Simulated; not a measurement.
# Br− with CH₃NO: structure and interaction energy

Aim: relax the pair, then compute its interaction energy with counterpoise at many levels, up to CCSD(T).

Program: an electronic-structure code, Gaussian basis. Level of theory: PBE0-D4 structure, single points in def2-TZVPPD. These are calculated values, not measurements.

Levels: PBE-D4, revPBE-D4, BLYP-D4, r2SCAN-D4, B97M-V, PBE0-D4, B3LYP-D4, HSE06-D4, wB97X-V, wB97M-V, B2PLYP, Hartree-Fock, MP2, CCSD, CCSD(T). The reference is CCSD(T) extrapolated to the basis limit. For elements past Ar these valence bases correlate outer-core shells poorly and lack relativity, so that limit is rough.

Cores are frozen in the correlated methods. Filled d shells of the heavier atoms are correlated. B3LYP uses VWN-RPA correlation. B2PLYP carries no dispersion term here.

163 further runs of the same task are left out: 163 set aside as unsound or not needed. Runs told in other sessions of the task aren't counted.

### Step 1. The starting structure

The pair, from a GFN2-xTB docking trial: 7 atoms, charge -1, spin multiplicity 1.

Atoms are counted from 1 here; the program's logs count them from 0.

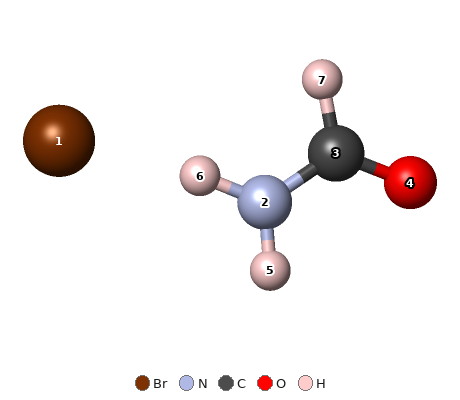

As it starts; bromine brown, nitrogen light blue, carbon dark grey, oxygen red, hydrogen pink; atoms are numbered from 1 in the order of the file.

Geometry (Å):

```csv
atom,x (Å),y (Å),z (Å)
Br1,-0.5622,0.1019,-3.0666
N2,-0.3710,0.2571,0.1034
C3,0.5592,-0.2314,0.9078
O4,0.4837,-0.3332,2.1191
H5,-1.2535,0.5276,0.5132
H6,-0.3271,0.2153,-0.9346
H7,1.4709,-0.5373,0.3577
```

Atoms 1 to 1 are fragment A (Br−), the rest fragment B (CH₃NO).

### Step 2. A first relaxation in a small basis

Contents of pre/in.yaml:

```yaml
crystal:
  periodic: [false, false, false]
  atoms:
    - {symbol: Br, position_ang: [-0.562200, 0.101900, -3.066600]}
    - {symbol: N, position_ang: [-0.371000, 0.257100, 0.103400]}
    - {symbol: C, position_ang: [0.559200, -0.231400, 0.907800]}
    - {symbol: O, position_ang: [0.483700, -0.333200, 2.119100]}
    - {symbol: H, position_ang: [-1.253500, 0.527600, 0.513200]}
    - {symbol: H, position_ang: [-0.327100, 0.215300, -0.934600]}
    - {symbol: H, position_ang: [1.470900, -0.537300, 0.357700]}
basis:
  gaussian: {orbitals: def2-SVPD}
total_charge: -1
hamiltonian: {xc: pbe, dispersion: d4}
relax: {f_tol: 0.03, max_steps: 250}
```

On the command line:

```bash
> dft run in.yaml --threads 4 --pin off --events-out ev --progress --plain --max-ram 9574MiB
```

Log, cut to the lines that bear on the results:

```text
Functional definition: PBE
  name "PBE"
  cite "Perdew, Burke & Ernzerhof, Phys. Rev. Lett. 77, 3865 (1996) doi:10.1103/PhysRevLett.77.3865"
  parent pbe
[...]
1160 factors; their error is unknown
[...]
mean field -74645.47671341 eV, -2743.1706726964 hartree, gradient 2.6e-5 eV, S^2 0.000000; 0 other end points of the search recorded, 0 dependent functions left out
[...]
reference -74645.47675797 eV, -2743.1706743342 hartree; 30, 30 occupied and 98, 98 virtual orbitals, 1160 factors
relax step   1: F+E_penalty+E_count = -74645.58396618 eV  Δ(F+E_penalty+E_count) = +0.000e0 eV  max|allowed force component| = 1.975e0 eV/Å  Δτ_max = 0.0000 Å  (28 SCF iters, accepted)
[...]
Total energy: -74645.64943882 eV, -2743.1770202382 hartree
Atom 0 at    -0.456964     0.153870    -3.148558 Å, force     0.003321     0.001986    -0.000083 eV/Å
Atom 1 at    -0.438464     0.198603     0.128369 Å, force    -0.017875     0.003742    -0.018824 eV/Å
Atom 2 at     0.564594    -0.231008     0.912731 Å, force     0.009625    -0.004774     0.002926 eV/Å
Atom 3 at     0.577153    -0.246494     2.153312 Å, force     0.003261     0.003656    -0.001418 eV/Å
Atom 4 at    -1.288316     0.545670     0.572638 Å, force     0.006664    -0.002678    -0.000774 eV/Å
Atom 5 at    -0.397706     0.173275    -0.926357 Å, force     0.000925    -0.002021     0.017467 eV/Å
Atom 6 at     1.439704    -0.593916     0.307865 Å, force    -0.005921     0.000088     0.000705 eV/Å
Dipole moment:    -0.105316     0.054876     0.242582 e Å
```

Run time: 9 s. Hardware: 4 threads of Arm Neoverse V1, shared host.

The steps of the relaxation: (the energy doesn't fall at every step)

```csv
step,energy from step 1 (eV),largest force component (eV/Å)
1,0.0000,1.9749
2,-0.0568,0.2967
3,-0.0476,0.5719
4,-0.0620,0.1099
5,-0.0639,0.0805
6,-0.0654,0.0188
```

Close pairs (by a distance rule), those that changed most:

```csv
bond,before (Å),after (Å),change (Å)
C3–O4,1.218,1.241,+0.023
N2–C3,1.323,1.344,+0.021
C3–H7,1.108,1.124,+0.016
N2–H6,1.040,1.056,+0.016
N2–H5,1.010,1.020,+0.010
```

### Step 3. Relaxation at PBE0-D4

Contents of relax/in.yaml:

```yaml
crystal:
  periodic: [false, false, false]
  atoms:
    - {symbol: Br, position_ang: [-0.456964, 0.153870, -3.148558]}
    - {symbol: N, position_ang: [-0.438464, 0.198603, 0.128369]}
    - {symbol: C, position_ang: [0.564594, -0.231008, 0.912731]}
    - {symbol: O, position_ang: [0.577153, -0.246494, 2.153312]}
    - {symbol: H, position_ang: [-1.288316, 0.545670, 0.572638]}
    - {symbol: H, position_ang: [-0.397706, 0.173275, -0.926357]}
    - {symbol: H, position_ang: [1.439704, -0.593916, 0.307865]}
basis:
  gaussian: {orbitals: def2-TZVPD}
total_charge: -1
hamiltonian: {xc: pbe0, dispersion: d4}
relax: {f_tol: 0.005, max_steps: 200}
```

On the command line:

```bash
> dft run in.yaml --threads 4 --pin off --events-out ev --progress --plain --max-ram 9574MiB
```

Log, cut to the lines that bear on the results:

```text
Functional definition: PBE0
  name "PBE0"
  cite "Adamo & Barone, J. Chem. Phys. 110, 6158 (1999) doi:10.1063/1.478522"
[... 2 set-up lines as earlier in the session ...]
[...]
1162 factors; their error is unknown
[...]
mean field -74661.18600290 eV, -2743.7479784372 hartree, gradient 6.0e-5 eV, S^2 0.000000; 0 other end points of the search recorded, 0 dependent functions left out
[...]
Atom 3 at     0.604005    -0.240970     2.114944 Å, force    -0.000457     0.000077     0.000960 eV/Å
Atom 4 at    -1.283516     0.545185     0.607824 Å, force     0.000482     0.000326     0.002735 eV/Å
Atom 5 at    -0.428793     0.175444    -0.888219 Å, force     0.000332     0.000180     0.000873 eV/Å
Atom 6 at     1.399904    -0.586980     0.273996 Å, force    -0.000451    -0.000137     0.001015 eV/Å
Dipole moment:    -0.117228     0.052445     0.302295 e Å
```

Wall time 30 s (4 threads of Arm Neoverse V1, shared host).

Step by step:

```csv
step,energy from step 1 (eV),largest force component (eV/Å)
1,0.0000,1.3633
2,-0.0314,0.2796
3,-0.0346,0.0589
4,-0.0344,0.1091
5,-0.0349,0.0364
6,-0.0350,0.0222
7,-0.0351,0.0289
8,-0.0351,0.0153
9,-0.0351,0.0042
```

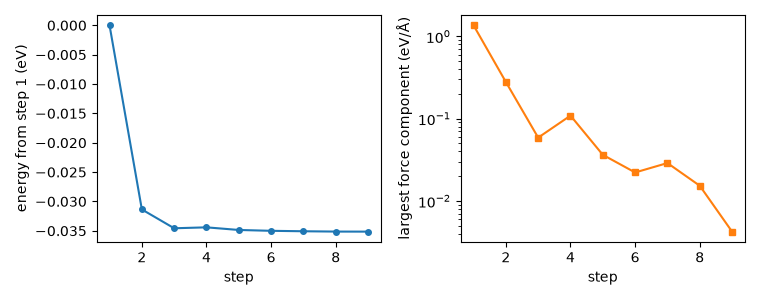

Energy and force, step by step.

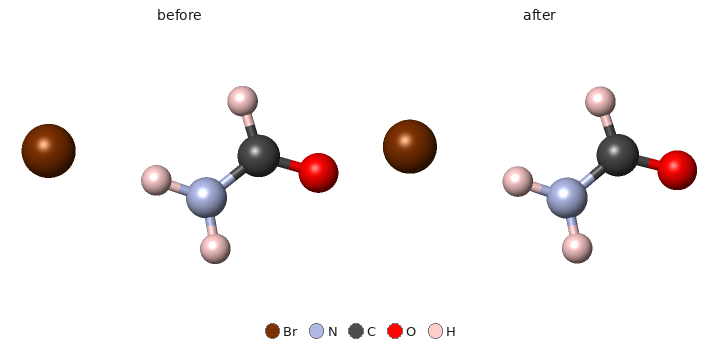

The geometry before (left) and after (right).

Close pairs (by a distance rule), those that changed most:

```csv
bond,before (Å),after (Å),change (Å)
N2–H6,1.056,1.035,-0.021
C3–H7,1.124,1.106,-0.018
C3–O4,1.241,1.223,-0.017
N2–H5,1.020,1.006,-0.013
N2–C3,1.344,1.331,-0.013
```

The shortest distance between the fragments is Br1–H6, 2.26 Å.

Counterpoise needs three runs a level at this geometry: the pair (ab), and each fragment in the basis of the whole pair, with ghost atoms in place of the other (a, b).

### Step 4. wB97X-V/def2-TZVPPD

Contents of ab/in.yaml:

```yaml
crystal:
  periodic: [false, false, false]
  atoms:
    - {symbol: Br, position_ang: [-0.388141, 0.138314, -3.146919]}
    - {symbol: N, position_ang: [-0.459957, 0.196893, 0.145914]}
    - {symbol: C, position_ang: [0.556498, -0.227886, 0.892458]}
    - {symbol: O, position_ang: [0.604005, -0.240970, 2.114944]}
    - {symbol: H, position_ang: [-1.283516, 0.545185, 0.607824]}
    - {symbol: H, position_ang: [-0.428793, 0.175444, -0.888219]}
    - {symbol: H, position_ang: [1.399904, -0.586980, 0.273996]}
basis:
  gaussian: {orbitals: "def2-TZVPPD.json"}
total_charge: -1
hamiltonian: {xc: {name: wB97X-V}}
```

Contents of a/in.yaml:

```yaml
crystal:
  periodic: [false, false, false]
  atoms:
    - {symbol: Br, position_ang: [-0.388141, 0.138314, -3.146919]}
basis:
  gaussian:
    orbitals: "def2-TZVPPD.json"
    ghost_atoms:
      - {symbol: N, position_ang: [-0.459957, 0.196893, 0.145914]}
      - {symbol: C, position_ang: [0.556498, -0.227886, 0.892458]}
      - {symbol: O, position_ang: [0.604005, -0.240970, 2.114944]}
      - {symbol: H, position_ang: [-1.283516, 0.545185, 0.607824]}
      - {symbol: H, position_ang: [-0.428793, 0.175444, -0.888219]}
      - {symbol: H, position_ang: [1.399904, -0.586980, 0.273996]}
total_charge: -1
hamiltonian: {xc: {name: wB97X-V}}
```

Contents of b/in.yaml:

```yaml
crystal:
  periodic: [false, false, false]
  atoms:
    - {symbol: N, position_ang: [-0.459957, 0.196893, 0.145914]}
    - {symbol: C, position_ang: [0.556498, -0.227886, 0.892458]}
    - {symbol: O, position_ang: [0.604005, -0.240970, 2.114944]}
    - {symbol: H, position_ang: [-1.283516, 0.545185, 0.607824]}
    - {symbol: H, position_ang: [-0.428793, 0.175444, -0.888219]}
    - {symbol: H, position_ang: [1.399904, -0.586980, 0.273996]}
basis:
  gaussian:
    orbitals: "def2-TZVPPD.json"
    ghost_atoms:
      - {symbol: Br, position_ang: [-0.388141, 0.138314, -3.146919]}
hamiltonian: {xc: {name: wB97X-V}}
```

The basis file named in the input lies beside it (Basis Set Exchange, JSON).

One command serves all of them, each in its own folder.

On the command line:

```bash
> dft run in.yaml --threads 4 --pin off --events-out ev --progress --plain --max-ram 9574MiB
```

Output in ab, cut to the lines that bear on the results:

```text
Functional definition: wB97X-V
  name "wB97X-V"
  cite "Mardirossian & Head-Gordon, Phys. Chem. Chem. Phys. 16, 9904 (2014) doi:10.1039/C3CP54374A"
  cite "Becke, J. Chem. Phys. 107, 8554 (1997) doi:10.1063/1.475007"
  cite "Vydrov & Van Voorhis, J. Chem. Phys. 133, 244103 (2010) doi:10.1063/1.3521275"
[...]
      + integral(e_c_pw_opposite_spin*poly(b97_u_opposite, cos0, cos1)) + vv10(b, c)
1170 factors; their error is unknown
292 factors; integrals over basis functions are off by at most 4.3e-5 eV
[...]
mean field -74666.57728457 eV, -2743.9461043841 hartree, gradient 1.1e-5 eV, S^2 0.000000; 0 other end points of the search recorded, 0 dependent functions left out
reference -74666.57728155 eV, -2743.9461042732 hartree; 30, 30 occupied and 192, 192 virtual orbitals, 1170 factors
Total energy: -74666.57728155 eV, -2743.9461042732 hartree
```

a printed, cut to the lines that bear on the results:

```text
[... 5 set-up lines as earlier in the session ...]
[...]
      + integral(e_c_pw_opposite_spin*poly(b97_u_opposite, cos0, cos1)) + vv10(b, c)
1127 factors; their error is unknown
287 factors; integrals over basis functions are off by at most 4.3e-5 eV
[...]
mean field -70042.15581689 eV, -2574.0017499924 hartree, gradient 3.3e-5 eV, S^2 0.000000; 0 other end points of the search recorded, 0 dependent functions left out
reference -70042.15581422 eV, -2574.0017498942 hartree; 18, 18 occupied and 204, 204 virtual orbitals, 1127 factors
Total energy: -70042.15581422 eV, -2574.0017498942 hartree
```

Log of b, cut to the lines that bear on the results:

```text
[... 5 set-up lines as earlier in the session ...]
[...]
      + integral(e_c_pw_opposite_spin*poly(b97_u_opposite, cos0, cos1)) + vv10(b, c)
1128 factors; their error is unknown
277 factors; integrals over basis functions are off by at most 4.1e-5 eV
[...]
mean field -4623.53089413 eV, -169.9116264175 hartree, gradient 5.5e-5 eV, S^2 0.000000; 0 other end points of the search recorded, 0 dependent functions left out
reference -4623.53089168 eV, -169.9116263276 hartree; 12, 12 occupied and 210, 210 virtual orbitals, 1128 factors
Total energy: -4623.53089168 eV, -169.9116263276 hartree
```

Times: 7 s (ab), 4.1 s (a), 4.1 s (b) on 4 threads of Arm Neoverse V1, shared host; peak memory 0.55 GiB.

Interaction energy, ab − a − b: -20.54 kcal/mol.

### Step 5. wB97M-V/def2-TZVPPD

The same edit goes into each in.yaml of step 4 (ab, a, b):

```diff
-hamiltonian: {xc: {name: wB97X-V}}
+hamiltonian: {xc: {name: wB97M-V}}
```

Each run has its own folder and the same command.

On the command line:

```bash
> dft run in.yaml --threads 4 --pin off --events-out ev --progress --plain --max-ram 9574MiB
```

Log of ab, cut to the lines that bear on the results:

```text
Functional definition: wB97M-V
  name "wB97M-V"
  cite "Mardirossian & Head-Gordon, J. Chem. Phys. 144, 214110 (2016) doi:10.1063/1.4952647"
[... 2 set-up lines as earlier in the session ...]
  # Of w^i u^j: cxij and so on, Table III.
[...]
  gx(w, u) = 1 - cx + cx01*u + cx10*w
[...]
      + integral(e_c_pw_mod_opposite_spin*gos(b97_w_opposite, b97_u_opposite)) + vv10(b, c)
1163 factors; their error is unknown
292 factors; integrals over basis functions are off by at most 4.3e-5 eV
[...]
mean field -74669.03295121 eV, -2744.0363484687 hartree, gradient 4.1e-5 eV, S^2 0.000000; 0 other end points of the search recorded, 0 dependent functions left out
reference -74669.03302406 eV, -2744.0363511456 hartree; 30, 30 occupied and 192, 192 virtual orbitals, 1163 factors
Total energy: -74669.03302406 eV, -2744.0363511456 hartree
```

a printed, cut to the lines that bear on the results:

```text
[... 5 set-up lines as earlier in the session ...]
  # Of w^i u^j: cxij and so on, Table III.
[...]
  gx(w, u) = 1 - cx + cx01*u + cx10*w
[...]
      + integral(e_c_pw_mod_opposite_spin*gos(b97_w_opposite, b97_u_opposite)) + vv10(b, c)
1120 factors; their error is unknown
287 factors; integrals over basis functions are off by at most 4.3e-5 eV
[...]
mean field -70044.68816706 eV, -2574.0948121445 hartree, gradient 2.9e-5 eV, S^2 0.000000; 0 other end points of the search recorded, 0 dependent functions left out
reference -70044.68823351 eV, -2574.0948145866 hartree; 18, 18 occupied and 204, 204 virtual orbitals, 1120 factors
Total energy: -70044.68823351 eV, -2574.0948145866 hartree
```

b printed, cut to the lines that bear on the results:

```text
[... 5 set-up lines as earlier in the session ...]
  # Of w^i u^j: cxij and so on, Table III.
[...]
  gx(w, u) = 1 - cx + cx01*u + cx10*w
[...]
      + integral(e_c_pw_mod_opposite_spin*gos(b97_w_opposite, b97_u_opposite)) + vv10(b, c)
1128 factors; their error is unknown
277 factors; integrals over basis functions are off by at most 4.1e-5 eV
[...]
mean field -4623.45851519 eV, -169.9089665403 hartree, gradient 5.8e-5 eV, S^2 0.000000; 0 other end points of the search recorded, 0 dependent functions left out
reference -4623.45857845 eV, -169.9089688653 hartree; 12, 12 occupied and 210, 210 virtual orbitals, 1128 factors
Total energy: -4623.45857845 eV, -169.9089688653 hartree
```

Wall times: 8 s (ab), 5 s (a), 4.4 s (b) on 4 threads of Arm Neoverse V1, shared host; peak memory 0.57 GiB.

E(ab) − E(a) − E(b) = -20.44 kcal/mol.

### Step 6. B2PLYP/def2-TZVPPD

The same edit goes into each in.yaml of step 5 (ab, a, b):

```diff
-hamiltonian: {xc: {name: wB97M-V}}
+hamiltonian: {xc: {name: B2PLYP}}
```

One command serves all of them, each in its own folder.

On the command line:

```bash
> dft run in.yaml --threads 4 --pin off --events-out ev --progress --plain --max-ram 9574MiB
```

ab printed, cut to the lines that bear on the results:

```text
Functional definition: B2PLYP
  name "B2PLYP"
  cite "Grimme, J. Chem. Phys. 124, 034108 (2006) doi:10.1063/1.2148954"
  cite "Becke, Phys. Rev. A 38, 3098 (1988) doi:10.1103/PhysRevA.38.3098"
  cite "Lee, Yang & Parr, Phys. Rev. B 37, 785 (1988) doi:10.1103/PhysRevB.37.785"
[...]
1340 factors; integrals over basis functions are off by at most 1.1e-3 eV
[...]
mean field -74652.86062740 eV, -2743.4420265305 hartree, gradient 3.1e-6 eV, S^2 0.000000; 0 other end points of the search recorded, 0 dependent functions left out
12 core orbitals not correlated: weight in the atoms' cores, before any rotation towards them, 1.000 or more for the frozen orbitals, at most 0.000 for the correlated occupied ones
reference -74652.86080211 eV, -2743.4420329512 hartree; 18, 18 occupied and 192, 192 virtual orbitals, 1340 factors
second order -29.46229243 eV of doubles, -0.00000000 eV of singles
Total energy: -74660.81562107 eV, -2743.7343671559 hartree
```

a printed, cut to the lines that bear on the results:

```text
[... 5 set-up lines as earlier in the session ...]
[...]
1348 factors; integrals over basis functions are off by at most 1.1e-3 eV
[...]
mean field -70035.73585994 eV, -2573.7658209260 hartree, gradient 5.4e-6 eV, S^2 0.000000; 0 other end points of the search recorded, 0 dependent functions left out
9 core orbitals not correlated: weight in the atoms' cores, before any rotation towards them, 1.000 or more for the frozen orbitals, at most 0.000 for the correlated occupied ones
reference -70035.73600296 eV, -2573.7658261821 hartree; 9, 9 occupied and 204, 204 virtual orbitals, 1348 factors
second order -9.20799922 eV of doubles, -0.00000000 eV of singles
Total energy: -70038.22216275 eV, -2573.8571908691 hartree
```

b printed, cut to the lines that bear on the results:

```text
[... 5 set-up lines as earlier in the session ...]
[...]
1300 factors; integrals over basis functions are off by at most 1.1e-3 eV
[...]
mean field -4616.32043665 eV, -169.6466469925 hartree, gradient 2.0e-6 eV, S^2 0.000000; 0 other end points of the search recorded, 0 dependent functions left out
3 core orbitals not correlated: weight in the atoms' cores, before any rotation towards them, 1.000 or more for the frozen orbitals, at most 0.000 for the correlated occupied ones
reference -4616.32058970 eV, -169.6466526169 hartree; 9, 9 occupied and 210, 210 virtual orbitals, 1300 factors
second order -20.08993328 eV of doubles, -0.00000000 eV of singles
Total energy: -4621.74487168 eV, -169.8459913031 hartree
```

Wall times: 4.6 s (ab), 3.2 s (a), 2.9 s (b) on 4 threads of Arm Neoverse V1, shared host; peak memory 0.55 GiB.

E(ab) − E(a) − E(b) = -19.57 kcal/mol.

(Part 1 of 3 ends here.)
